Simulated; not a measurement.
# BN (triplet): B3LYP, r2SCANh, BHLYP over a scan of the distance B1–N2, 6-31G

Aim: run BN (triplet) with these functionals over a scan of the distance B1–N2, and hold them against the top wave-function level at the same points.

Computed with an electronic-structure code, Gaussian basis. Level: 6-31G, all electrons in the functionals.

Plan: B3LYP, r2SCANh, BHLYP, at 1.029 Å; 1.167 Å; 1.315 Å; 1.468 Å; 1.577 Å; 1.858 Å; 2.077 Å; 2.455 Å; 2.839 Å; 3.534 Å; 4.475 Å.

12 further runs of the same task are left out: 11 that didn't finish, 1 set aside as unsound or not needed.

### 1 The geometry

The geometry derives from a PBE0/def2-TZVP stationary point (not a proven minimum). One bond is set to the value named and the two fragments are kept rigid.

2 atoms, charge 0, spin multiplicity 3.

Atoms are counted from 1 here; the program's logs count them from 0.

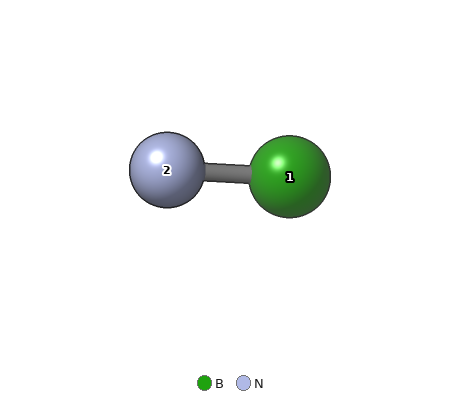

The geometry (boron green, nitrogen light blue); atoms are numbered from 1 in the order of the file.

No dispersion term is added. B3LYP takes the VWN-RPA correlation.

The geometry shown and the zero of energy belong to the point 1.315 Å. The yardstick, FCI, and other wave-function levels (R restricted, U unrestricted, valence and pair active spaces) come from earlier runs.

### 2 B3LYP, 1.029 Å

File in.yaml:

```yaml
crystal:
  periodic: [false, false, false]
  atoms:
    - {symbol: B, position_ang: [0.000000, 0.000000, 0.000000]}
    - {symbol: N, position_ang: [0.000000, 0.000000, 1.029000]}
basis:
  gaussian: {orbitals: 6-31G}
magnetization: {spin_polarized: true, initial_magnetization: 2}
hamiltonian: {xc: {name: B3LYP}}
```

The run is started by

```bash
dft run in.yaml --threads 1 --pin off --events-out ev --progress --plain --max-ram 2393MiB
```

Output (excerpt; [...] marks lines left out):

```text
Functional definition: B3LYP
  name "B3LYP"
  cite "Stephens, Devlin, Chabalowski & Frisch, J. Phys. Chem. 98, 11623 (1994) doi:10.1021/j100096a001"
  cite "Becke, Phys. Rev. A 38, 3098 (1988) doi:10.1103/PhysRevA.38.3098"
  cite "Lee, Yang & Parr, Phys. Rev. B 37, 785 (1988) doi:10.1103/PhysRevB.37.785"
  cite "Vosko, Wilk & Nusair, Can. J. Phys. 58, 1200 (1980) doi:10.1139/p80-159"
[...]
258 factors; integrals over basis functions are off by at most 1.0e-4 eV
[...]
mean field -2155.95046766 eV, -79.2297183307 hartree, gradient 2.0e-5 eV, S^2 2.000852; 1 other end points of the search recorded, 0 dependent functions left out
reference -2155.95059858 eV, -79.2297231420 hartree; 7, 5 occupied and 11, 13 virtual orbitals, 258 factors
Total energy: -2155.95059858 eV, -79.2297231420 hartree
```

It took 0.42 s on 1 thread of Arm Neoverse V2, shared host.

From the report: ⟨S²⟩ of the determinant 2.001 (pure triplet: 2.00).

### 3 B3LYP, 1.167 Å

Edit in.yaml of step 2 so:

```diff
@@ -4,3 +4,3 @@
     - {symbol: B, position_ang: [0.000000, 0.000000, 0.000000]}
-    - {symbol: N, position_ang: [0.000000, 0.000000, 1.029000]}
+    - {symbol: N, position_ang: [0.000000, 0.000000, 1.167000]}
 basis:
```

Launched as before.

Output (excerpt; [...] marks lines left out):

```text
Functional definition: B3LYP
  name "B3LYP"
  cite "Stephens, Devlin, Chabalowski & Frisch, J. Phys. Chem. 98, 11623 (1994) doi:10.1021/j100096a001"
  cite "Becke, Phys. Rev. A 38, 3098 (1988) doi:10.1103/PhysRevA.38.3098"
  cite "Lee, Yang & Parr, Phys. Rev. B 37, 785 (1988) doi:10.1103/PhysRevB.37.785"
  cite "Vosko, Wilk & Nusair, Can. J. Phys. 58, 1200 (1980) doi:10.1139/p80-159"
[...]
258 factors; integrals over basis functions are off by at most 1.1e-4 eV
[...]
mean field -2159.16155934 eV, -79.3477237734 hartree, gradient 5.9e-6 eV, S^2 2.002013; 1 other end points of the search recorded, 0 dependent functions left out
reference -2159.16169892 eV, -79.3477289028 hartree; 7, 5 occupied and 11, 13 virtual orbitals, 258 factors
Total energy: -2159.16169892 eV, -79.3477289028 hartree
```

It took 0.39 s on 1 thread of Arm Neoverse V2, shared host.

From the report: ⟨S²⟩ of the determinant 2.002 (pure triplet: 2.00).

### 4 B3LYP, 1.315 Å

Edit in.yaml of step 3 so:

```diff
@@ -4,3 +4,3 @@
     - {symbol: B, position_ang: [0.000000, 0.000000, 0.000000]}
-    - {symbol: N, position_ang: [0.000000, 0.000000, 1.167000]}
+    - {symbol: N, position_ang: [0.000000, 0.000000, 1.315453]}
 basis:
```

Same command.

Output (excerpt; [...] marks lines left out):

```text
Functional definition: B3LYP
  name "B3LYP"
  cite "Stephens, Devlin, Chabalowski & Frisch, J. Phys. Chem. 98, 11623 (1994) doi:10.1021/j100096a001"
  cite "Becke, Phys. Rev. A 38, 3098 (1988) doi:10.1103/PhysRevA.38.3098"
  cite "Lee, Yang & Parr, Phys. Rev. B 37, 785 (1988) doi:10.1103/PhysRevB.37.785"
  cite "Vosko, Wilk & Nusair, Can. J. Phys. 58, 1200 (1980) doi:10.1139/p80-159"
[...]
258 factors; integrals over basis functions are off by at most 1.2e-4 eV
[...]
mean field -2160.31070778 eV, -79.3899541996 hartree, gradient 3.9e-5 eV, S^2 2.002001; 1 other end points of the search recorded, 0 dependent functions left out
reference -2160.31085301 eV, -79.3899595370 hartree; 7, 5 occupied and 11, 13 virtual orbitals, 258 factors
Total energy: -2160.31085301 eV, -79.3899595370 hartree
```

It took 0.33 s on 1 thread of Arm Neoverse V2, shared host.

From the report: ⟨S²⟩ of the determinant 2.002 (pure triplet: 2.00).

### 5 B3LYP, 1.468 Å

Edit in.yaml of step 4 so:

```diff
@@ -4,3 +4,3 @@
     - {symbol: B, position_ang: [0.000000, 0.000000, 0.000000]}
-    - {symbol: N, position_ang: [0.000000, 0.000000, 1.315453]}
+    - {symbol: N, position_ang: [0.000000, 0.000000, 1.468000]}
 basis:
```

Launched as before.

Output (excerpt; [...] marks lines left out):

```text
Functional definition: B3LYP
  name "B3LYP"
  cite "Stephens, Devlin, Chabalowski & Frisch, J. Phys. Chem. 98, 11623 (1994) doi:10.1021/j100096a001"
  cite "Becke, Phys. Rev. A 38, 3098 (1988) doi:10.1103/PhysRevA.38.3098"
  cite "Lee, Yang & Parr, Phys. Rev. B 37, 785 (1988) doi:10.1103/PhysRevB.37.785"
  cite "Vosko, Wilk & Nusair, Can. J. Phys. 58, 1200 (1980) doi:10.1139/p80-159"
[...]
258 factors; integrals over basis functions are off by at most 1.2e-4 eV
[...]
mean field -2160.04537182 eV, -79.3802032832 hartree, gradient 3.7e-5 eV, S^2 2.003099; 1 other end points of the search recorded, 0 dependent functions left out
reference -2160.04552191 eV, -79.3802087989 hartree; 7, 5 occupied and 11, 13 virtual orbitals, 258 factors
Total energy: -2160.04552191 eV, -79.3802087989 hartree
```

Wall time 0.36 s (1 thread of Arm Neoverse V2, shared host).

From the report: ⟨S²⟩ of the determinant 2.003 (pure triplet: 2.00).

From 1.315 Å: +25.6 kJ/mol.

### 6 B3LYP, 1.577 Å

Edit in.yaml of step 5 so:

```diff
@@ -4,3 +4,3 @@
     - {symbol: B, position_ang: [0.000000, 0.000000, 0.000000]}
-    - {symbol: N, position_ang: [0.000000, 0.000000, 1.468000]}
+    - {symbol: N, position_ang: [0.000000, 0.000000, 1.577000]}
 basis:
```

Same command.

Output (excerpt; [...] marks lines left out):

```text
Functional definition: B3LYP
  name "B3LYP"
  cite "Stephens, Devlin, Chabalowski & Frisch, J. Phys. Chem. 98, 11623 (1994) doi:10.1021/j100096a001"
  cite "Becke, Phys. Rev. A 38, 3098 (1988) doi:10.1103/PhysRevA.38.3098"
  cite "Lee, Yang & Parr, Phys. Rev. B 37, 785 (1988) doi:10.1103/PhysRevB.37.785"
  cite "Vosko, Wilk & Nusair, Can. J. Phys. 58, 1200 (1980) doi:10.1139/p80-159"
[...]
258 factors; integrals over basis functions are off by at most 1.2e-4 eV
[...]
mean field -2159.51115726 eV, -79.3605712601 hartree, gradient 9.1e-6 eV, S^2 2.009983; 1 other end points of the search recorded, 0 dependent functions left out
reference -2159.51130976 eV, -79.3605768645 hartree; 7, 5 occupied and 11, 13 virtual orbitals, 258 factors
Total energy: -2159.51130976 eV, -79.3605768645 hartree
```

Wall time 0.39 s (1 thread of Arm Neoverse V2, shared host).

From the report: ⟨S²⟩ of the determinant 2.010 (pure triplet: 2.00).

From 1.315 Å: +77.1 kJ/mol.

### 7 B3LYP, 1.858 Å

Edit in.yaml of step 6 so:

```diff
@@ -4,3 +4,3 @@
     - {symbol: B, position_ang: [0.000000, 0.000000, 0.000000]}
-    - {symbol: N, position_ang: [0.000000, 0.000000, 1.577000]}
+    - {symbol: N, position_ang: [0.000000, 0.000000, 1.858000]}
 basis:
```

Launched as before.

Output (excerpt; [...] marks lines left out):

```text
Functional definition: B3LYP
  name "B3LYP"
  cite "Stephens, Devlin, Chabalowski & Frisch, J. Phys. Chem. 98, 11623 (1994) doi:10.1021/j100096a001"
  cite "Becke, Phys. Rev. A 38, 3098 (1988) doi:10.1103/PhysRevA.38.3098"
  cite "Lee, Yang & Parr, Phys. Rev. B 37, 785 (1988) doi:10.1103/PhysRevB.37.785"
  cite "Vosko, Wilk & Nusair, Can. J. Phys. 58, 1200 (1980) doi:10.1139/p80-159"
[...]
258 factors; integrals over basis functions are off by at most 1.2e-4 eV
[...]
mean field -2158.38808719 eV, -79.3192991963 hartree, gradient 6.6e-6 eV, S^2 2.010980; 3 other end points of the search recorded, 0 dependent functions left out
reference -2158.38824560 eV, -79.3193050179 hartree; 7, 5 occupied and 11, 13 virtual orbitals, 258 factors
Total energy: -2158.38824560 eV, -79.3193050179 hartree
```

Wall time 0.78 s (1 thread of Arm Neoverse V2, shared host).

From the report: ⟨S²⟩ of the determinant 2.011 (pure triplet: 2.00).

From 1.315 Å: +185.5 kJ/mol.

### 8 B3LYP, 2.077 Å

Edit in.yaml of step 7 so:

```diff
@@ -4,3 +4,3 @@
     - {symbol: B, position_ang: [0.000000, 0.000000, 0.000000]}
-    - {symbol: N, position_ang: [0.000000, 0.000000, 1.858000]}
+    - {symbol: N, position_ang: [0.000000, 0.000000, 2.077000]}
 basis:
```

Same command.

Output (excerpt; [...] marks lines left out):

```text
Functional definition: B3LYP
  name "B3LYP"
  cite "Stephens, Devlin, Chabalowski & Frisch, J. Phys. Chem. 98, 11623 (1994) doi:10.1021/j100096a001"
  cite "Becke, Phys. Rev. A 38, 3098 (1988) doi:10.1103/PhysRevA.38.3098"
  cite "Lee, Yang & Parr, Phys. Rev. B 37, 785 (1988) doi:10.1103/PhysRevB.37.785"
  cite "Vosko, Wilk & Nusair, Can. J. Phys. 58, 1200 (1980) doi:10.1139/p80-159"
[...]
258 factors; integrals over basis functions are off by at most 1.1e-4 eV
[...]
mean field -2157.79112426 eV, -79.2973612132 hartree, gradient 1.0e-5 eV, S^2 2.038450; 3 other end points of the search recorded, 0 dependent functions left out
reference -2157.79128167 eV, -79.2973669979 hartree; 7, 5 occupied and 11, 13 virtual orbitals, 258 factors
Total energy: -2157.79128167 eV, -79.2973669979 hartree
```

Wall time 0.6 s (1 thread of Arm Neoverse V2, shared host).

From the report: ⟨S²⟩ of the determinant 2.038 (pure triplet: 2.00).

From 1.315 Å: +243.1 kJ/mol.

### 9 B3LYP, 2.455 Å

Edit in.yaml of step 8 so:

```diff
@@ -4,3 +4,3 @@
     - {symbol: B, position_ang: [0.000000, 0.000000, 0.000000]}
-    - {symbol: N, position_ang: [0.000000, 0.000000, 2.077000]}
+    - {symbol: N, position_ang: [0.000000, 0.000000, 2.455000]}
 basis:
```

Same command.

Output (excerpt; [...] marks lines left out):

```text
Functional definition: B3LYP
  name "B3LYP"
  cite "Stephens, Devlin, Chabalowski & Frisch, J. Phys. Chem. 98, 11623 (1994) doi:10.1021/j100096a001"
  cite "Becke, Phys. Rev. A 38, 3098 (1988) doi:10.1103/PhysRevA.38.3098"
  cite "Lee, Yang & Parr, Phys. Rev. B 37, 785 (1988) doi:10.1103/PhysRevB.37.785"
  cite "Vosko, Wilk & Nusair, Can. J. Phys. 58, 1200 (1980) doi:10.1139/p80-159"
[...]
258 factors; integrals over basis functions are off by at most 1.6e-4 eV
[...]
mean field -2156.95516825 eV, -79.2666403964 hartree, gradient 1.2e-5 eV, S^2 2.332722; 2 other end points of the search recorded, 0 dependent functions left out
reference -2156.95532381 eV, -79.2666461132 hartree; 7, 5 occupied and 11, 13 virtual orbitals, 258 factors
Total energy: -2156.95532381 eV, -79.2666461132 hartree
```

It took 0.6 s on 1 thread of Arm Neoverse V2, shared host.

From the report: ⟨S²⟩ of the determinant 2.333 (pure triplet: 2.00).

From 1.315 Å: +323.8 kJ/mol.

### 10 B3LYP, 2.839 Å

Edit in.yaml of step 9 so:

```diff
@@ -4,3 +4,3 @@
     - {symbol: B, position_ang: [0.000000, 0.000000, 0.000000]}
-    - {symbol: N, position_ang: [0.000000, 0.000000, 2.455000]}
+    - {symbol: N, position_ang: [0.000000, 0.000000, 2.839000]}
 basis:
```

Same command.

Output (excerpt; [...] marks lines left out):

```text
Functional definition: B3LYP
  name "B3LYP"
  cite "Stephens, Devlin, Chabalowski & Frisch, J. Phys. Chem. 98, 11623 (1994) doi:10.1021/j100096a001"
  cite "Becke, Phys. Rev. A 38, 3098 (1988) doi:10.1103/PhysRevA.38.3098"
  cite "Lee, Yang & Parr, Phys. Rev. B 37, 785 (1988) doi:10.1103/PhysRevB.37.785"
  cite "Vosko, Wilk & Nusair, Can. J. Phys. 58, 1200 (1980) doi:10.1139/p80-159"
[...]
258 factors; integrals over basis functions are off by at most 2.1e-4 eV
[...]
mean field -2156.53308544 eV, -79.2511291393 hartree, gradient 5.7e-6 eV, S^2 2.675637; 2 other end points of the search recorded, 0 dependent functions left out
reference -2156.53324108 eV, -79.2511348588 hartree; 7, 5 occupied and 11, 13 virtual orbitals, 258 factors
Total energy: -2156.53324108 eV, -79.2511348588 hartree
```

Run time: 0.48 s. Hardware: 1 thread of Arm Neoverse V2, shared host.

From the report: ⟨S²⟩ of the determinant 2.676 (pure triplet: 2.00). The determinant is far from a pure spin state, so its energy mixes those of several spin states (harmless only where they are near-degenerate, as at dissociation).

From 1.315 Å: +364.5 kJ/mol.

### 11 B3LYP, 3.534 Å

Edit in.yaml of step 10 so:

```diff
@@ -4,3 +4,3 @@
     - {symbol: B, position_ang: [0.000000, 0.000000, 0.000000]}
-    - {symbol: N, position_ang: [0.000000, 0.000000, 2.839000]}
+    - {symbol: N, position_ang: [0.000000, 0.000000, 3.534000]}
 basis:
```

Launched as before.

Output (excerpt; [...] marks lines left out):

```text
Functional definition: B3LYP
  name "B3LYP"
  cite "Stephens, Devlin, Chabalowski & Frisch, J. Phys. Chem. 98, 11623 (1994) doi:10.1021/j100096a001"
  cite "Becke, Phys. Rev. A 38, 3098 (1988) doi:10.1103/PhysRevA.38.3098"
  cite "Lee, Yang & Parr, Phys. Rev. B 37, 785 (1988) doi:10.1103/PhysRevB.37.785"
  cite "Vosko, Wilk & Nusair, Can. J. Phys. 58, 1200 (1980) doi:10.1139/p80-159"
[...]
258 factors; integrals over basis functions are off by at most 2.8e-4 eV
[...]
mean field -2156.23577314 eV, -79.2402031137 hartree, gradient 6.2e-6 eV, S^2 2.913980; 3 other end points of the search recorded, 0 dependent functions left out
reference -2156.23593317 eV, -79.2402089950 hartree; 7, 5 occupied and 11, 13 virtual orbitals, 258 factors
Total energy: -2156.23593317 eV, -79.2402089950 hartree
```

Run time: 0.84 s. Hardware: 1 thread of Arm Neoverse V2, shared host.

From the report: ⟨S²⟩ of the determinant 2.914 (pure triplet: 2.00). The determinant is far from a pure spin state, so its energy mixes those of several spin states (harmless only where they are near-degenerate, as at dissociation).

From 1.315 Å: +393.2 kJ/mol.

### 12 B3LYP, 4.475 Å

Edit in.yaml of step 11 so:

```diff
@@ -4,3 +4,3 @@
     - {symbol: B, position_ang: [0.000000, 0.000000, 0.000000]}
-    - {symbol: N, position_ang: [0.000000, 0.000000, 3.534000]}
+    - {symbol: N, position_ang: [0.000000, 0.000000, 4.475000]}
 basis:
```

Launched as before.

Output (excerpt; [...] marks lines left out):

```text
Functional definition: B3LYP
  name "B3LYP"
  cite "Stephens, Devlin, Chabalowski & Frisch, J. Phys. Chem. 98, 11623 (1994) doi:10.1021/j100096a001"
  cite "Becke, Phys. Rev. A 38, 3098 (1988) doi:10.1103/PhysRevA.38.3098"
  cite "Lee, Yang & Parr, Phys. Rev. B 37, 785 (1988) doi:10.1103/PhysRevB.37.785"
  cite "Vosko, Wilk & Nusair, Can. J. Phys. 58, 1200 (1980) doi:10.1139/p80-159"
[...]
258 factors; integrals over basis functions are off by at most 2.4e-4 eV
[...]
mean field -2156.12487546 eV, -79.2361276993 hartree, gradient 8.2e-6 eV, S^2 2.993714; 3 other end points of the search recorded, 0 dependent functions left out
reference -2156.12505130 eV, -79.2361341613 hartree; 7, 5 occupied and 11, 13 virtual orbitals, 258 factors
Total energy: -2156.12505130 eV, -79.2361341613 hartree
```

It took 0.57 s on 1 thread of Arm Neoverse V2, shared host.

From the report: ⟨S²⟩ of the determinant 2.994 (pure triplet: 2.00). The determinant is far from a pure spin state, so its energy mixes those of several spin states (harmless only where they are near-degenerate, as at dissociation).

From 1.315 Å: +403.9 kJ/mol.

(Continued in part 2 of 3.)
